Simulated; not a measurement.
**GeHO (doublet): correlated methods under varied settings at angle O2–Ge1–H3 = 107.5°**

What do other methods and options give for GeHO (doublet) at this geometry, and how long do they take?

Method: the settings change from run to run; program: unnamed code, Gaussian basis.

23 further runs of the same task are left out: 10 for a known fault of the program, 9 that didn't finish, 4 set aside as unsound or not needed.

## Step 1: The geometry

The geometry derives from a PBE0/def2-TZVP stationary point (not a proven minimum). One angle is set to the value named; bond lengths are kept. No spin-orbit coupling is included. The filled d shell of Ge may be among the frozen orbitals whatever the setting's name suggests; the logs give the count.

3 atoms, charge 0, spin multiplicity 2.

Atoms are counted from 1 here; the program's logs count them from 0.

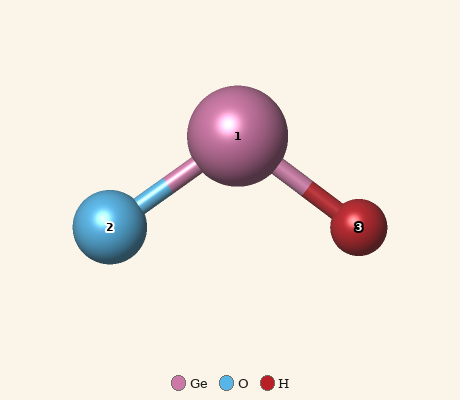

The structure; germanium pink, oxygen blue, hydrogen red; atoms are numbered from 1 in the order of the file.

## Step 2: CCSD/def2-SVPD

in.yaml

```yaml
crystal:
  periodic: [false, false, false]
  atoms:
    - {symbol: Ge, position_ang: [0.000000, -0.054614, 0.284638]}
    - {symbol: O, position_ang: [0.000000, 0.160086, -1.352758]}
    - {symbol: H, position_ang: [0.000000, 1.394810, 0.959596]}
basis:
  gaussian: {orbitals: def2-SVPD}
magnetization: {spin_polarized: false, initial_magnetization: 1}
hamiltonian: {xc: {name: PBE}}
correlation: {method: ccsd, electrons: outside_noble_gas}
scf: {lower_state_search: off}
```

On the command line:

```sh
$ dft run in.yaml --threads 1 --pin off --events-out ev --progress --plain --max-ram 2393MiB
```

What it wrote, cut to the lines that bear on the results:

```text
Functional definition: PBE
  name "PBE"
  cite "Perdew, Burke & Ernzerhof, Phys. Rev. Lett. 77, 3865 (1996) doi:10.1103/PhysRevLett.77.3865"
  parent pbe
[...]
666 factors; integrals over basis functions are off by at most 1.1e-3 eV
[...]
mean field -58560.67231893 eV, -2152.0650138712 hartree, gradient 6.2e-6 eV, S^2 0.750000; 0 other end points of the search recorded, 0 dependent functions left out
15 core orbitals not correlated: weight in the atoms' cores, before any rotation towards them, 0.987 or more for the frozen orbitals, at most 0.012 for the correlated occupied ones
reference -58514.52591562 eV, -2150.3691648288 hartree; 6, 5 occupied and 48, 49 virtual orbitals, 666 factors
second order -9.13486874 eV of doubles, -0.67222065 eV of singles
cycle   1  -8.07477326 eV  change     1.7e0 eV  update   2.1e-1
[...]
cycle  13  -8.96503856 eV  change   -4.0e-7 eV  update   1.2e-5
Total energy: -58523.49095418 eV, -2150.6986239192 hartree
Checks for a lower state left out: stability, starts, cluster_reference, orbital_swaps, neighbouring_geometries, increment
```

It took 2.7 s on 1 thread of Intel Xeon Platinum 8259CL at 2.50GHz, shared host.

From the report: correlation -8.9650 eV; T1 0.026; largest double amplitude 0.07. The orbitals are Kohn-Sham ones, so correlation energy and T1 don't compare with those on Hartree-Fock orbitals.

## Step 3: CCSD(T) on UHF/cc-pVDZ

in.yaml

```yaml
crystal:
  periodic: [false, false, false]
  atoms:
    - {symbol: Ge, position_ang: [0.000000, -0.054614, 0.284638]}
    - {symbol: O, position_ang: [0.000000, 0.160086, -1.352758]}
    - {symbol: H, position_ang: [0.000000, 1.394810, 0.959596]}
basis:
  gaussian: {orbitals: cc-pVDZ}
magnetization: {spin_polarized: true, initial_magnetization: 1}
hamiltonian: {pseudopotentials: {relativity: none}}
correlation: {method: ccsd_t, electrons: valence}
accuracy: high
scf: {lower_state_search: off}
```

Same command.

What it wrote, cut to the lines that bear on the results:

```text
Functional definition: HF
  name "HF"
  cite "Fock, Z. Phys. 61, 126 (1930) doi:10.1007/BF01340294"
  parent pbe
[...]
913 factors; integrals over basis functions are off by at most 4.4e-9 eV
[...]
mean field -58523.97390694 eV, -2150.7163721059 hartree, gradient 1.9e-8 eV, S^2 0.796360; 0 other end points of the search recorded, 0 dependent functions left out
10 core orbitals not correlated: weight in the atoms' cores, before any rotation towards them, 1.000 or more for the frozen orbitals, at most 0.000 for the correlated occupied ones
reference -58523.97390694 eV, -2150.7163721059 hartree; 11, 10 occupied and 25, 26 virtual orbitals, 913 factors
second order -6.77235845 eV of doubles, -0.00000000 eV of singles
cycle   1  -7.09492326 eV  change   -3.2e-1 eV  update   1.2e-1
[...]
cycle  35  -7.91112445 eV  change    1.6e-9 eV  update  6.1e-10
perturbative correction -0.30024645 eV, -0.0110338536 hartree
Total energy: -58532.18527785 eV, -2151.0181344208 hartree
Checks for a lower state left out: stability, starts, cluster_reference, orbital_swaps, neighbouring_geometries, increment
```

It took 4.9 s on 1 thread of Intel Xeon Platinum 8259CL at 2.50GHz, shared host.

From the report: ⟨S²⟩ of the determinant 0.796 (pure doublet: 0.75); correlation -8.2114 eV; T1 0.069; largest double amplitude 0.11.

## Step 4: MP2 on UHF/STO-3G

in.yaml

```yaml
crystal:
  periodic: [false, false, false]
  atoms:
    - {symbol: Ge, position_ang: [0.000000, -0.054614, 0.284638]}
    - {symbol: O, position_ang: [0.000000, 0.160086, -1.352758]}
    - {symbol: H, position_ang: [0.000000, 1.394810, 0.959596]}
basis:
  gaussian: {orbitals: STO-3G}
magnetization: {spin_polarized: true, initial_magnetization: 1}
correlation: {method: mp2, electrons: valence}
output: {forces: true}
```

The command is unchanged.

What it wrote, cut to the lines that bear on the results:

```text
Functional definition: HF
  name "HF"
  cite "Fock, Z. Phys. 61, 126 (1930) doi:10.1007/BF01340294"
  parent pbe
[...]
262 factors; integrals over basis functions are off by at most 2.5e-5 eV
[...]
mean field -57854.42935282 eV, -2126.1110635756 hartree, gradient 2.7e-6 eV, S^2 0.775475; 4 other end points of the search recorded, 0 dependent functions left out
10 core orbitals not correlated: weight in the atoms' cores, before any rotation towards them, 1.000 or more for the frozen orbitals, at most 0.000 for the correlated occupied ones
reference -57854.42935282 eV, -2126.1110635756 hartree; 11, 10 occupied and 3, 4 virtual orbitals, 262 factors
second order -1.62124787 eV of doubles, -0.00000000 eV of singles
[...]
Total energy: -57856.05060070 eV, -2126.1706433360 hartree
Atom 0 at     0.000000    -0.054614     0.284638 Å, force    -0.000000     0.618456     0.505615 eV/Å
Atom 1 at     0.000000     0.160086    -1.352758 Å, force     0.000000     0.590810     0.850993 eV/Å
Atom 2 at     0.000000     1.394810     0.959596 Å, force    -0.000000    -1.209266    -1.356609 eV/Å
Dipole moment:     0.000000     0.168423     0.015170 e Å
```

It took 0.78 s on 1 thread of Intel Xeon Platinum 8259CL at 2.50GHz, shared host.

From the report: ⟨S²⟩ of the determinant 0.775 (pure doublet: 0.75).

## Step 5: CASSCF(5,6)/cc-pVDZ

in.yaml

```yaml
crystal:
  periodic: [false, false, false]
  atoms:
    - {symbol: Ge, position_ang: [0.000000, -0.054614, 0.284638]}
    - {symbol: O, position_ang: [0.000000, 0.160086, -1.352758]}
    - {symbol: H, position_ang: [0.000000, 1.394810, 0.959596]}
basis:
  gaussian: {orbitals: cc-pVDZ, point_charges: [{charge: -1.00, position_ang: [4.275, -0.264, -0.913]}]}
magnetization: {spin_polarized: false, initial_magnetization: 1}
correlation: {active_space: {window: {electrons: 5, orbitals: 6}}}
```

Same command.

What it wrote, cut to the lines that bear on the results:

```text
Functional definition: HF
  name "HF"
  cite "Fock, Z. Phys. 61, 126 (1930) doi:10.1007/BF01340294"
  parent pbe
[...]
503 factors; integrals over basis functions are off by at most 1.2e-3 eV
[...]
mean field -58523.94072736 eV, -2150.7151527786 hartree, gradient 2.4e-6 eV, S^2 0.750000; 8 other end points of the search recorded, 0 dependent functions left out
reference -58523.94072736 eV, -2150.7151527786 hartree; 21, 20 occupied and 25, 26 virtual orbitals, 503 factors
state -58525.71756637 eV, -2150.7804504080 hartree
Total energy: -58525.71756637 eV, -2150.7804504080 hartree
```

Wall time 9 s (1 thread of Intel Xeon Platinum 8259CL at 2.50GHz, shared host).

From the report: 300 determinants; active occupations 1.93, 1.91, 1.03, 0.10, 0.03, 0.01.

## Step 6: HF/STO-3G

in.yaml

```yaml
crystal:
  periodic: [false, false, false]
  atoms:
    - {symbol: Ge, position_ang: [0.000000, -0.054614, 0.284638]}
    - {symbol: O, position_ang: [0.000000, 0.160086, -1.352758]}
    - {symbol: H, position_ang: [0.000000, 1.394810, 0.959596]}
basis:
  gaussian: {orbitals: STO-3G, fitting: {mean_field: def2-universal-jkfit}}
magnetization: {spin_polarized: true, initial_magnetization: 1}
hamiltonian: {xc: hf}
output: {forces: true, orbitals: {seedname: orbitals}}
```

Same command.

What it wrote, cut to the lines that bear on the results:

```text
Functional definition: HF
  name "HF"
  cite "Fock, Z. Phys. 61, 126 (1930) doi:10.1007/BF01340294"
  parent pbe
[...]
361 factors; integrals over basis functions are off by at most 1.6e-2 eV
[...]
mean field -57854.44554752 eV, -2126.1116587195 hartree, gradient 5.2e-6 eV, S^2 0.775450; 1 other end points of the search recorded, 0 dependent functions left out
[...]
reference -57854.44554752 eV, -2126.1116587195 hartree; 21, 20 occupied and 3, 4 virtual orbitals, 361 factors
Total energy: -57854.44554752 eV, -2126.1116587195 hartree
Atom 0 at     0.000000    -0.054614     0.284638 Å, force    -0.000000     0.536568     1.794697 eV/Å
Atom 1 at     0.000000     0.160086    -1.352758 Å, force     0.000000     0.947696    -0.038637 eV/Å
Atom 2 at     0.000000     1.394810     0.959596 Å, force    -0.000000    -1.484263    -1.756059 eV/Å
Dipole moment:     0.000000     0.170072     0.072169 e Å
```

It took 0.72 s on 1 thread of Intel Xeon Platinum 8259CL at 2.50GHz, shared host.

From the report: ⟨S²⟩ of the determinant 0.775 (pure doublet: 0.75).

## Step 7: BCCD(T) on ROHF/cc-pVDZ

in.yaml

```yaml
crystal:
  periodic: [false, false, false]
  atoms:
    - {symbol: Ge, position_ang: [0.000000, -0.054614, 0.284638]}
    - {symbol: O, position_ang: [0.000000, 0.160086, -1.352758]}
    - {symbol: H, position_ang: [0.000000, 1.394810, 0.959596]}
basis:
  gaussian: {orbitals: cc-pVDZ}
magnetization: {spin_polarized: false, initial_magnetization: 1}
correlation: {method: bccd_t, electrons: valence, diis_vectors: 1}
accuracy: high
scf: {lower_state_search: off}
```

Same command.

What it wrote, cut to the lines that bear on the results:

```text
Functional definition: HF
  name "HF"
  cite "Fock, Z. Phys. 61, 126 (1930) doi:10.1007/BF01340294"
  parent pbe
[...]
913 factors; integrals over basis functions are off by at most 4.4e-9 eV
[...]
mean field -58523.76173286 eV, -2150.7085748520 hartree, gradient 6.0e-8 eV, S^2 0.750000; 0 other end points of the search recorded, 0 dependent functions left out
10 core orbitals not correlated: weight in the atoms' cores, before any rotation towards them, 1.000 or more for the frozen orbitals, at most 0.000 for the correlated occupied ones
reference -58523.76173286 eV, -2150.7085748520 hartree; 11, 10 occupied and 25, 26 virtual orbitals, 913 factors
second order -6.73019280 eV of doubles, -0.10734348 eV of singles
cycle   1  -7.30737642 eV  change   -4.7e-1 eV  update   1.3e-1
[...]
cycle 152  -8.02648606 eV  change  -3.9e-11 eV  update  5.8e-10
perturbative correction -0.43964959 eV, -0.0161568245 hartree
Total energy: -58532.22786851 eV, -2151.0196995987 hartree
Checks for a lower state left out: stability, starts, cluster_reference, orbital_swaps, neighbouring_geometries, increment
```

Run time: 18 s. Hardware: 1 thread of Intel Xeon Platinum 8259CL at 2.50GHz, shared host.

From the report: correlation -8.4661 eV; largest double amplitude 0.09.

## Step 8: CCSDT on ROHF/cc-pVDZ

Edit in.yaml of step 7 so:

```diff
@@ -9,4 +9,2 @@
 magnetization: {spin_polarized: false, initial_magnetization: 1}
-correlation: {method: bccd_t, electrons: valence, diis_vectors: 1}
-accuracy: high
-scf: {lower_state_search: off}
+correlation: {method: ccsdt, electrons: outside_noble_gas}
```

The command is unchanged.

What it wrote, cut to the lines that bear on the results:

```text
Functional definition: HF
  name "HF"
  cite "Fock, Z. Phys. 61, 126 (1930) doi:10.1007/BF01340294"
  parent pbe
[...]
867 factors; integrals over basis functions are off by at most 2.0e-7 eV
[...]
mean field -58523.76173269 eV, -2150.7085748457 hartree, gradient 2.6e-6 eV, S^2 0.750000; 8 other end points of the search recorded, 0 dependent functions left out
[...]
determinant -58523.76173269 eV, -2150.7085748457 hartree, with singles and doubles -58531.34988735 eV, -2150.9874343864 hartree
determinant -58522.67413756 eV, -2150.6686064621 hartree, with singles and doubles -58529.31792262 eV, -2150.9127610596 hartree
15 core orbitals not correlated: weight in the atoms' cores, before any rotation towards them, 0.976 or more for the frozen orbitals, at most 0.025 for the correlated occupied ones
reference -58523.76173269 eV, -2150.7085748457 hartree; 6, 5 occupied and 25, 26 virtual orbitals, 867 factors
second order -6.25499902 eV of doubles, -0.10715667 eV of singles
cycle   1  -6.74604207 eV  change   -3.8e-1 eV  update   1.3e-1
[...]
cycle  25  -8.00189547 eV  change    1.2e-6 eV  update   9.6e-7
Total energy: -58531.76362815 eV, -2151.0026390803 hartree
```

Wall time 26 s (1 thread of Intel Xeon Platinum 8259CL at 2.50GHz, shared host).

From the report: correlation -8.0019 eV; T1 0.131; largest double amplitude 0.16.

## Step 9: CCSD(T) on ROHF/aug-cc-pVDZ

Edit in.yaml of step 8 so:

```diff
@@ -7,4 +7,4 @@
 basis:
-  gaussian: {orbitals: cc-pVDZ}
+  gaussian: {orbitals: aug-cc-pVDZ}
 magnetization: {spin_polarized: false, initial_magnetization: 1}
-correlation: {method: ccsdt, electrons: outside_noble_gas}
+correlation: {method: ccsd_t, electrons: outside_noble_gas, diis_vectors: 12}
```

Launched as before.

What it wrote, cut to the lines that bear on the results:

```text
Functional definition: HF
  name "HF"
  cite "Fock, Z. Phys. 61, 126 (1930) doi:10.1007/BF01340294"
  parent pbe
[...]
712 factors; integrals over basis functions are off by at most 6.3e-4 eV
[...]
mean field -58524.06297073 eV, -2150.7196451396 hartree, gradient 1.3e-6 eV, S^2 0.750000; 9 other end points of the search recorded, 0 dependent functions left out
[...]
determinant -58524.06297073 eV, -2150.7196451396 hartree, with singles and doubles -58532.11099543 eV, -2151.0154045923 hartree
determinant -58523.01341820 eV, -2150.6810747958 hartree, with singles and doubles -58530.08696793 eV, -2150.9410229534 hartree
determinant -58520.62633812 eV, -2150.5933512207 hartree, with singles and doubles -58529.49134038 eV, -2150.9191340449 hartree
15 core orbitals not correlated: weight in the atoms' cores, before any rotation towards them, 0.976 or more for the frozen orbitals, at most 0.025 for the correlated occupied ones
reference -58524.06297073 eV, -2150.7196451396 hartree; 6, 5 occupied and 47, 48 virtual orbitals, 712 factors
second order -6.67970866 eV of doubles, -0.11580312 eV of singles
cycle   1  -8.03510939 eV  change   -2.1e-1 eV  update   3.6e-2
[...]
cycle  15  -8.15326872 eV  change    4.1e-6 eV  update   2.9e-6
perturbative correction -0.33454108 eV, -0.0122941578 hartree
Total energy: -58532.55078053 eV, -2151.0315663965 hartree
```

Run time: 32 s. Hardware: 1 thread of Intel Xeon Platinum 8259CL at 2.50GHz, shared host.

From the report: correlation -8.4878 eV; T1 0.129; largest double amplitude 0.09.

## Step 10: All runs side by side

```tsv
level	correlated	functions	energy (eV)	time
CCSD/def2-SVPD (on PBE orbitals)	outside noble gas	69	-58523.4910	2.7 s
CCSD(T) on UHF/cc-pVDZ	valence	46	-58532.1853	4.9 s
MP2 on UHF/STO-3G	valence	24	-57856.0506	0.78 s
CASSCF(5,6)/cc-pVDZ (beside a point charge)		46	-58525.7176	9 s
HF/STO-3G		24	-57854.4455	0.72 s
BCCD(T) on ROHF/cc-pVDZ	valence	46	-58532.2279	18 s
CCSDT on ROHF/cc-pVDZ	outside noble gas	46	-58531.7636	26 s
CCSD(T) on ROHF/aug-cc-pVDZ	outside noble gas	68	-58532.5508	32 s
```

## Step 11: Results

```
quantity                              value
    runs                                  8
quickest                  HF/STO-3G, 0.72 s
 slowest  CCSD(T) on ROHF/aug-cc-pVDZ, 32 s
```

What this shows: Total energies in different bases, with other cores or another treatment of relativity can't be set against each other. CCSD(T) on ROHF/aug-cc-pVDZ took 44 times as long as HF/STO-3G; the jobs differ in more than the method.
